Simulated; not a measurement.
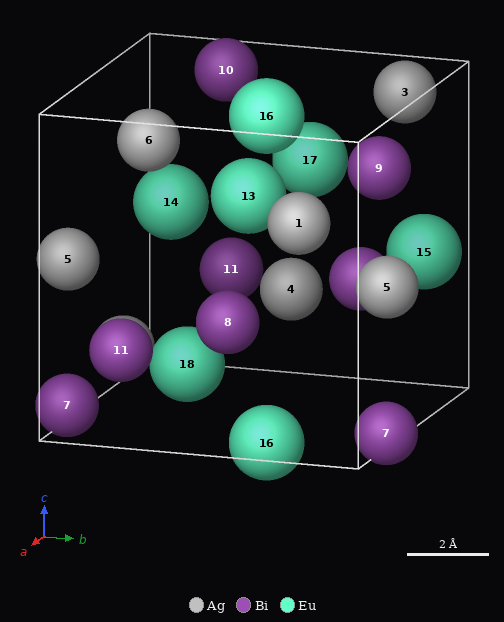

**Figure 1.** The input geometry (spheres-only view of the cell of the calculation, seen slightly off an axis; atoms are numbered from 1 in the order of the input). An atom can appear more than once, as a periodic image.

EuAgBi: molecular dynamics (part 1 of 7)

System: EuAgBi (disordered cell, 18 atoms in the cell).
Method: DFT PBE, scalar-relativistic, plane waves, PAW, spin-polarised.

The structure derives from an entry of the Crystallography Open Database. It belongs to a series of runs on one base structure; here: quench, thermostat set-point from 2400 to 300 K. Figures and captions count atoms from 1; the log counts them from 0 in places.

## Input file
```yaml
crystal:
  lattice:
    - [8.4213321609, 0.0, 0.0]
    - [0.0, 8.4213321609, 0.0]
    - [0.0, 0.0, 8.4213321609]
  atoms:
    - { symbol: Ag, position: [0.898775503, 0.7787126908, 0.7079297859] }
    - { symbol: Ag, position: [0.360221523, 0.0423875816, 0.1336249304] }
    - { symbol: Ag, position: [0.1812741344, 0.8628720587, 0.9396136082] }
    - { symbol: Ag, position: [0.2784788492, 0.5403588357, 0.3322109498] }
    - { symbol: Ag, position: [0.7638320335, 0.0088907094, 0.4988730713] }
    - { symbol: Ag, position: [0.806488253, 0.2755499639, 0.89669181] }
    - { symbol: Bi, position: [0.827356718, 0.0276980428, 0.0685608833] }
    - { symbol: Bi, position: [0.7970934387, 0.520357192, 0.3573673625] }
    - { symbol: Bi, position: [0.4794793036, 0.8853886215, 0.7827077615] }
    - { symbol: Bi, position: [0.197804735, 0.308601046, 0.9638959889] }
    - { symbol: Bi, position: [0.0191268848, 0.2631490907, 0.3052497234] }
    - { symbol: Bi, position: [0.4869932031, 0.8307649207, 0.4404337139] }
    - { symbol: Eu, position: [0.6297480167, 0.5279706566, 0.7037492193], spin: 7.57 }
    - { symbol: Eu, position: [0.3427953828, 0.185428646, 0.5848376022], spin: 7.57 }
    - { symbol: Eu, position: [0.0683369447, 0.8838391959, 0.4246207846], spin: 7.57 }
    - { symbol: Eu, position: [0.8638051824, 0.6655885845, 0.0181606098], spin: 7.57 }
    - { symbol: Eu, position: [0.1438701922, 0.5527259366, 0.6965070275], spin: 7.57 }
    - { symbol: Eu, position: [0.5583299992, 0.3109239091, 0.15244458], spin: 7.57 }
basis:
  ecutwfc: 420
kpoints:
  mp_grid: { grid: [1, 1, 1] }
hamiltonian:
  xc: pbe
scf:
  occupations: { method: gaussian, width: 0.1 }
  lower_state_search: "off"
  convergence: { dr2_threshold: 1.0e-06 }
output:
  forces: true
  stress: true
  eigenvalues: true
  populations: true
magnetization:
  spin_polarized: true
md:
  timestep: 3.0
  n_steps: 124
  ensemble: nvt_langevin
  friction: 0.04
  temperature: 2400
  initial_velocities: maxwell_boltzmann
  seed: 961932
  temperature_schedule: [{ n_steps: 124, end_temperature: 300 }]
```

Machine: 8 threads of Arm Neoverse V1, 24 GiB of memory available, shared host.

Command:
```bash
dft run input.yaml --threads 8 --pin off --max-ram 14336MiB --backend cpu --events-out ev --progress --plain --runs-dir out
```

## The program's output
```
Warning: md: disabling space-group detection — thermal motion breaks the input geometry's symmetry, so no spatial operation reduces the k-mesh or symmetrises the density; time reversal is kept, so that k and −k are solved as one point where they differ and the mesh holds both, and exact exchange and, on two spinor components, a DFT+U term hold to it where the run has them: on two components no moment then forms, and a state that bears one, which a typed moment (crystal.atoms[].spin; refused beside efield: under a hybrid functional) reaches, can lie lower, under hf by electronvolts; crystal.symmetry.detect: false (a key that needs symmetry detection or time reversal refuses this as the deck is read) with time_reversal: false beside it drops time reversal too
Warning: scf.convergence.dr2_threshold = 1e-6 eV is looser than this run's default, which is 1e-7 eV or tighter. The error in the forces grows as the threshold's square root, so leave the key out unless less accurate forces are enough
Warning: output.stress: scf.convergence.dr2_threshold = 1e-6 eV is looser than the 1.8e-9 eV advised for a printed stress (1e-10 eV for each atom of the cell: 18). What an SCF threshold leaves in a stress goes as its square root, and in the free energy as the threshold itself, and one threshold admits the most on a small cell: of the crystals measured, under no hybrid functional and no lock of the moments, on runs that ended without the residual-converged pass, on stresses that held no estimate of that error, the worst erred by over 100 MPa in a component at 1e-7 eV an atom and by under 5 at 1e-10. Set scf.convergence.dr2_threshold to 1.8e-9 eV or tighter. The threshold is an SCF's pass mark: one that does not reach it within its budget of iterations ends unconverged, or closes short of it on a stop that the run arms, and scf.convergence.dr2_threshold's page says what that costs each kind of run
Eu: projections on atomic orbitals take those of the free atom [Kr 4d10] 4f7 5s2 5p6 5d0 6s2, of charge +0.00 (hamiltonian.pseudopotentials.projection_atoms); the dataset's partial waves leave at most 1.0e-3 of an orbital's norm unspanned inside its sphere
Engine: dft, aarch64-unknown-linux-gnu
Pseudopotentials: kind: paw
Pseudopotential: Ag, paw, valence charge 19, recommended cutoff 420 eV (normal), Ag.paw
Pseudopotential: Bi, paw, valence charge 15, recommended cutoff 420 eV (normal), Bi.paw
Pseudopotential: Eu, paw, valence charge 17, recommended cutoff 420 eV (normal), Eu.paw
Functional definition: PBE
  parameter kappa = 0.804
  parameter beta = 0.06672455060314922
  exchange = pbe_x(kappa = kappa, mu = beta*pi^2/3)
  correlation = pbe_c(beta = beta)
Crystal: 18 atoms, lattice volume = 597.231 Å³
Basis set: ecut = 420 eV, 11753 PW (Γ), exchange–correlation on 120×120×120 points (8 copies of the dense FFT grid, shifted against one another)
Bands: 211, of which v1, the nominal top of the filled ones, is band 153 counted from 1 (152 counted from 0)
Symmetry: 1 space group operations
k-points: 1
Non-local potential: Ag, projectors of the file, l = 0: 3, l = 1: 2, l = 2: 2, l = 3: 1
Non-local potential: Bi, projectors of the file, l = 0: 2, l = 1: 2, l = 2: 2, l = 3: 2
Non-local potential: Eu, projectors of the file, l = 0: 3, l = 1: 2, l = 2: 2, l = 3: 3
PAW form: soft (Blöchl's): semilocal exchange-correlation on the pseudo side does not see the compensation charge
PAW one-centre angular grid: Ag, 590 points (default); XC on 64 Gauss nodes
PAW one-centre angular grid: Bi, 590 points (default); XC on 64 Gauss nodes
PAW one-centre angular grid: Eu, 590 points (default); XC on 64 Gauss nodes
Initial density: superposition of atomic densities (chi_scale 0.1, normalization cell)
Starting moments: Σ|m| = 45.42 μB on 6 of 18 sites
Initial wavefunctions: pseudopotential atomic-orbital guess
Functional: x = pbe(κ = 0.804, μ = 0.2195149727645171), c = pbe(β = 0.06672455060314922)
SCF iter   1: F=—  HF=-172517.210597 eV  |F-HF|=—  |Δ(HF+E_count)|=         —  Δρ=1.98e-1 (↑1.98e-1 ↓1.43e-1)  dr2=4.73e1  dr2_m=1.56e2  M=44.848 μB ∫|m|=46.608 μB  β_m=1.00  ethr=3.10e-3  ⟨swp⟩=6.0  Hψ=1421  notcnv=0  defer=2
preconditioner: auto → Kerker (q_TF=auto, 2.441 Å⁻¹)  [metal: Δε(μ)=0.026 eV  Ē_g=12.314 eV  σ=0.100 eV  W_gap=0.14  n_scr=146 (ndim 8)  ℏωp=23.8 eV  f_vac=0.027  D(μ)=11.64/eV (n_scr^D=80)]
spin=Collinear: Kerker preconditioning applied to the charge; magnetization (m = ρ↑ − ρ↓) channel mixes plain (no charge-response kernel on spin).
SCF iter   2: F=—  HF=-172481.321570 eV  |F-HF|=—  |Δ(HF+E_count)|=    3.59e1  Δρ=3.75e-2 (↑3.75e-2 ↓1.96e-2)  dr2=1.06e1  dr2_m=3.68e0  M=43.214 μB ∫|m|=44.661 μB  β_m=1.00  ethr=3.10e-3  ⟨swp⟩=3.5  Hψ=987  notcnv=0  defer=61
SCF iter   3: F=—  HF=-172493.436183 eV  |F-HF|=—  |Δ(HF+E_count)|=    1.21e1  Δρ=7.54e-3 (↑7.54e-3 ↓5.96e-3)  dr2=2.39e0  dr2_m=3.74e-2  M=42.152 μB ∫|m|=43.478 μB  β_m=0.30  ethr=3.10e-3  ⟨swp⟩=6.0  Hψ=943  notcnv=0  defer=63
SCF iter   4: F=—  HF=-172508.248517 eV  |F-HF|=—  |Δ(HF+E_count)|=    1.48e1  Δρ=5.88e-3 (↑5.88e-3 ↓4.36e-3)  dr2=6.67e-1  dr2_m=4.74e-2  M=42.095 μB ∫|m|=43.323 μB  β_m=0.30  ethr=7.80e-4  ⟨swp⟩=7.5  Hψ=858  notcnv=0  defer=64
SCF iter   5: F=—  HF=-172516.562338 eV  |F-HF|=—  |Δ(HF+E_count)|=    8.31e0  Δρ=1.50e-2 (↑1.50e-2 ↓4.51e-3)  dr2=1.34e0  dr2_m=4.24e-1  M=42.000 μB ∫|m|=42.900 μB  β_m=0.30  ethr=2.18e-4  ⟨swp⟩=7.0  Hψ=793  notcnv=0  defer=66
SCF iter   6: F=—  HF=-172520.232808 eV  |F-HF|=—  |Δ(HF+E_count)|=    3.67e0  Δρ=8.74e-3 (↑8.74e-3 ↓3.99e-3)  dr2=5.17e-1  dr2_m=1.62e-1  M=42.001 μB ∫|m|=43.013 μB  β_m=0.30  ethr=2.18e-4  ⟨swp⟩=8.0  Hψ=892  notcnv=0  defer=59
SCF iter   7: F=—  HF=-172522.223763 eV  |F-HF|=—  |Δ(HF+E_count)|=    1.99e0  Δρ=3.73e-3 (↑3.73e-3 ↓3.51e-3)  dr2=1.79e-1  dr2_m=4.30e-2  M=42.006 μB ∫|m|=43.058 μB  β_m=0.30  ethr=1.69e-4  ⟨swp⟩=5.0  Hψ=819  notcnv=0  defer=65
SCF iter   8: F=—  HF=-172523.118903 eV  |F-HF|=—  |Δ(HF+E_count)|=   8.95e-1  Δρ=6.18e-3 (↑6.18e-3 ↓2.88e-3)  dr2=1.99e-1  dr2_m=9.48e-2  M=42.000 μB ∫|m|=42.920 μB  β_m=0.30  ethr=5.86e-5  ⟨swp⟩=5.0  Hψ=794  notcnv=0  defer=63
Mixer restart at iter 8: flushing history
spin-set hold released at iteration 8 (site moments contracting): the magnetisation degrees of freedom join the quasi-Newton model from the next iteration; the mixer history was flushed
SCF iter   9: F=—  HF=-172523.527837 eV  |F-HF|=—  |Δ(HF+E_count)|=   4.09e-1  Δρ=5.59e-3 (↑5.59e-3 ↓2.37e-3)  dr2=2.52e-1  dr2_m=5.41e-2  M=42.003 μB ∫|m|=43.016 μB  β_m=0.48  ethr=5.86e-5  ⟨swp⟩=6.5  Hψ=872  notcnv=0  defer=60
SCF iter  10: F=—  HF=-172523.882658 eV  |F-HF|=—  |Δ(HF+E_count)|=   3.55e-1  Δρ=2.35e-2 (↑2.35e-2 ↓1.66e-3)  dr2=4.01e0  dr2_m=7.88e-1  M=42.000 μB ∫|m|=42.803 μB  β_m=0.10  ethr=5.86e-5  ⟨swp⟩=5.0  Hψ=837  notcnv=0  defer=67  recentre
SCF iter  11: F=—  HF=-172523.695460 eV  |F-HF|=—  |Δ(HF+E_count)|=   1.87e-1  Δρ=8.10e-3 (↑8.10e-3 ↓1.94e-3)  dr2=4.62e-1  dr2_m=1.06e-1  M=42.000 μB ∫|m|=42.952 μB  β_m=0.16  ethr=5.86e-5  ⟨swp⟩=7.0  Hψ=868  notcnv=0  defer=63
SCF iter  12: F=—  HF=-172523.913709 eV  |F-HF|=—  |Δ(HF+E_count)|=   2.18e-1  Δρ=4.92e-3 (↑4.92e-3 ↓1.03e-3)  dr2=2.01e-1  dr2_m=3.23e-2  M=42.003 μB ∫|m|=43.019 μB  β_m=0.17  ethr=5.86e-5  ⟨swp⟩=3.0  Hψ=729  notcnv=0  defer=64
SCF iter  13: F=—  HF=-172523.920249 eV  |F-HF|=—  |Δ(HF+E_count)|=   6.54e-3  Δρ=4.05e-3 (↑4.05e-3 ↓7.29e-4)  dr2=1.40e-1  dr2_m=2.11e-2  M=42.003 μB ∫|m|=43.020 μB  β_m=0.57  ethr=5.86e-5  ⟨swp⟩=3.5  Hψ=422  notcnv=0  defer=64
SCF iter  14: F=—  HF=-172523.932002 eV  |F-HF|=—  |Δ(HF+E_count)|=   1.18e-2  Δρ=1.19e-2 (↑1.19e-2 ↓4.07e-4)  dr2=1.03e0  dr2_m=1.98e-1  M=42.000 μB ∫|m|=42.886 μB  β_m=0.33  ethr=4.58e-5  ⟨swp⟩=6.0  Hψ=515  notcnv=0  defer=68  recentre
SCF iter  15: F=—  HF=-172523.911190 eV  |F-HF|=—  |Δ(HF+E_count)|=   2.08e-2  Δρ=1.90e-3 (↑1.90e-3 ↓4.98e-4)  dr2=3.80e-2  dr2_m=5.49e-3  M=42.001 μB ∫|m|=42.983 μB  β_m=0.39  ethr=4.58e-5  ⟨swp⟩=5.0  Hψ=604  notcnv=0  defer=65
preconditioner: auto → Resta (q_TF=auto, 2.441 Å⁻¹)  ε∞=4.1  [insulator: Δε(μ)=0.151 eV  Ē_g=13.638 eV  σ=0.100 eV  W_gap=0.71  n_scr=146 (ndim 8)  ℏωp=23.8 eV  f_vac=0.038  D(μ)=9.22/eV (n_scr^D=56)  ε∞_Penn≈4.1]
spin=Collinear: Resta preconditioning applied to the charge; magnetization (m = ρ↑ − ρ↓) channel mixes plain (no charge-response kernel on spin).
SCF iter  16: F=—  HF=-172523.911463 eV  |F-HF|=—  |Δ(HF+E_count)|=   2.73e-4  Δρ=1.95e-3 (↑1.95e-3 ↓4.07e-4)  dr2=3.75e-2  dr2_m=4.93e-3  M=42.002 μB ∫|m|=43.002 μB  β_m=0.34  ethr=1.24e-5  ⟨swp⟩=3.5  Hψ=478  notcnv=0  defer=64
SCF iter  17: F=—  HF=-172523.915113 eV  |F-HF|=—  |Δ(HF+E_count)|=   3.65e-3  Δρ=5.00e-3 (↑5.00e-3 ↓1.68e-4)  dr2=1.92e-1  dr2_m=3.44e-2  M=42.001 μB ∫|m|=42.970 μB  β_m=0.46  ethr=1.22e-5  ⟨swp⟩=5.0  Hψ=543  notcnv=0  defer=67  recentre
SCF iter  18: F=—  HF=-172523.912410 eV  |F-HF|=—  |Δ(HF+E_count)|=   2.70e-3  Δρ=2.28e-3 (↑2.28e-3 ↓2.63e-4)  dr2=4.50e-2  dr2_m=7.00e-3  M=42.001 μB ∫|m|=42.992 μB  β_m=0.34  ethr=1.22e-5  ⟨swp⟩=5.0  Hψ=664  notcnv=0  defer=64
SCF iter  19: F=—  HF=-172523.912962 eV  |F-HF|=—  |Δ(HF+E_count)|=   5.51e-4  Δρ=2.76e-3 (↑2.76e-3 ↓1.33e-4)  dr2=6.04e-2  dr2_m=1.04e-2  M=42.001 μB ∫|m|=42.988 μB  β_m=0.21  ethr=1.22e-5  ⟨swp⟩=5.5  Hψ=459  notcnv=0  defer=64
SCF iter  20: F=—  HF=-172523.911271 eV  |F-HF|=—  |Δ(HF+E_count)|=   1.69e-3  Δρ=1.01e-3 (↑1.01e-3 ↓1.19e-4)  dr2=8.43e-3  dr2_m=1.41e-3  M=42.001 μB ∫|m|=42.997 μB  β_m=0.28  ethr=1.22e-5  ⟨swp⟩=2.5  Hψ=441  notcnv=0  defer=62
SCF iter  21: F=—  HF=-172523.911168 eV  |F-HF|=—  |Δ(HF+E_count)|=   1.04e-4  Δρ=2.96e-4 (↑2.96e-4 ↓1.16e-4)  dr2=8.48e-4  dr2_m=1.37e-4  M=42.001 μB ∫|m|=42.992 μB  β_m=0.27  ethr=2.76e-6  ⟨swp⟩=2.5  Hψ=456  notcnv=0  defer=66
SCF iter  22: F=—  HF=-172523.911500 eV  |F-HF|=—  |Δ(HF+E_count)|=   3.32e-4  Δρ=1.17e-3 (↑1.17e-3 ↓9.61e-5)  dr2=1.04e-2  dr2_m=1.87e-3  M=42.001 μB ∫|m|=42.989 μB  β_m=0.27  ethr=2.77e-7  ⟨swp⟩=3.5  Hψ=660  notcnv=0  defer=64
SCF iter  23: F=—  HF=-172523.911260 eV  |F-HF|=—  |Δ(HF+E_count)|=   2.40e-4  Δρ=5.01e-4 (↑5.01e-4 ↓9.10e-5)  dr2=2.04e-3  dr2_m=3.37e-4  M=42.001 μB ∫|m|=42.989 μB  β_m=0.23  ethr=2.77e-7  ⟨swp⟩=2.0  Hψ=478  notcnv=0  defer=62
SCF iter  24: F=—  HF=-172523.911262 eV  |F-HF|=—  |Δ(HF+E_count)|=   1.69e-6  Δρ=2.61e-4 (↑2.61e-4 ↓6.20e-5)  dr2=4.98e-4  dr2_m=1.08e-4  M=42.001 μB ∫|m|=42.994 μB  β_m=0.20  ethr=2.77e-7  ⟨swp⟩=3.0  Hψ=399  notcnv=0  defer=62
SCF iter  25: F=—  HF=-172523.911290 eV  |F-HF|=—  |Δ(HF+E_count)|=   2.87e-5  Δρ=1.16e-4 (↑1.16e-4 ↓2.14e-5)  dr2=1.09e-4  dr2_m=1.86e-5  M=42.001 μB ∫|m|=42.992 μB  β_m=0.18  ethr=1.63e-7  ⟨swp⟩=2.0  Hψ=421  notcnv=0  defer=62
SCF iter  26: F=—  HF=-172523.911295 eV  |F-HF|=—  |Δ(HF+E_count)|=   4.67e-6  Δρ=2.62e-5 (↑2.62e-5 ↓2.06e-5)  dr2=1.80e-5  dr2_m=5.89e-7  M=42.001 μB ∫|m|=42.993 μB  β_m=0.26  ethr=3.55e-8  ⟨swp⟩=1.5  Hψ=363  notcnv=0  defer=62
SCF iter  27: F=—  HF=-172523.911301 eV  |F-HF|=—  |Δ(HF+E_count)|=   6.31e-6  Δρ=4.03e-5 (↑4.03e-5 ↓1.44e-5)  dr2=1.55e-5  dr2_m=2.39e-6  M=42.001 μB ∫|m|=42.993 μB  β_m=0.27  ethr=5.90e-9  ⟨swp⟩=2.0  Hψ=402  notcnv=0  defer=62
SCF iter  28: F=—  HF=-172523.911312 eV  |F-HF|=—  |Δ(HF+E_count)|=   1.06e-5  Δρ=6.21e-5 (↑6.21e-5 ↓7.26e-6)  dr2=3.07e-5  dr2_m=5.29e-6  M=42.001 μB ∫|m|=42.993 μB  β_m=0.20  ethr=5.07e-9  ⟨swp⟩=2.0  Hψ=577  notcnv=0  defer=62
SCF iter  29: F=—  HF=-172523.911312 eV  |F-HF|=—  |Δ(HF+E_count)|=   3.56e-7  Δρ=1.96e-5 (↑1.96e-5 ↓5.76e-6)  dr2=3.34e-6  dr2_m=5.39e-7  M=42.001 μB ∫|m|=42.993 μB  β_m=0.30  ethr=5.07e-9  ⟨swp⟩=1.5  Hψ=400  notcnv=0  defer=62
SCF iter  30: F=—  HF=-172523.911313 eV  |F-HF|=—  |Δ(HF+E_count)|=   5.52e-7  Δρ=1.30e-5 (↑1.30e-5 ↓4.04e-6)  dr2=1.58e-6  dr2_m=2.40e-7  M=42.001 μB ∫|m|=42.993 μB  β_m=0.35  ethr=1.09e-9  ⟨swp⟩=2.0  Hψ=395  notcnv=0  defer=62
SCF iter  31: F=—  HF=-172523.911314 eV  |F-HF|=—  |Δ(HF+E_count)|=   1.09e-6  Δρ=4.58e-5 (↑4.58e-5 ↓2.64e-6)  dr2=1.62e-5  dr2_m=2.84e-6  M=42.001 μB ∫|m|=42.993 μB  β_m=0.22  ethr=3.27e-10  ⟨swp⟩=13.0  Hψ=2250  notcnv=0  recentre
SCF iter  32: F=-172523.911314 eV  HF=-172523.911314 eV  |F-HF|=2.18e-8  |Δ(HF+E_count)|=   1.06e-7  Δρ=6.15e-6 (↑6.15e-6 ↓2.32e-6)  dr2=4.22e-7  dr2_m=3.87e-8  M=42.001 μB ∫|m|=42.993 μB  ethr=3.27e-10  ⟨swp⟩=3.5  Hψ=1302  notcnv=0
SCF 1 converged in 32 iterations: F = -172523.911314 eV  dr2 = 4.22e-7
  greatest PAW one-centre occupation: 1.001 electrons in one spin orbital (limit 2), on the Eu atom at site 14 (counted from 0), in its partial waves of l = 0
md step     0: t =     0.00 fs  T =  2266.7 K (target 2400.0 K)  F+E_penalty+E_count = -172523.91131395 eV  E_kin = 5.273808 eV  P_inst = 2.2344 GPa  (32 SCF iters)
Initial density: handed on by an earlier stage of this run
Starting moments: Σ|m| = 45.42 μB on 6 of 18 sites; this step starts from the density that it was given
Initial wavefunctions: those handed on with the density
iter 1 solved again at ethr=1.27e-5 eV; its pass at ethr=3.10e-3 eV (dr2=3.90e-2 eV) is discarded
```

Cost: the PBE dynamics run behind this (18 atoms in its input) needed 12 min on 8 threads of Arm Neoverse V1. The machine was shared, and the program was a development build.
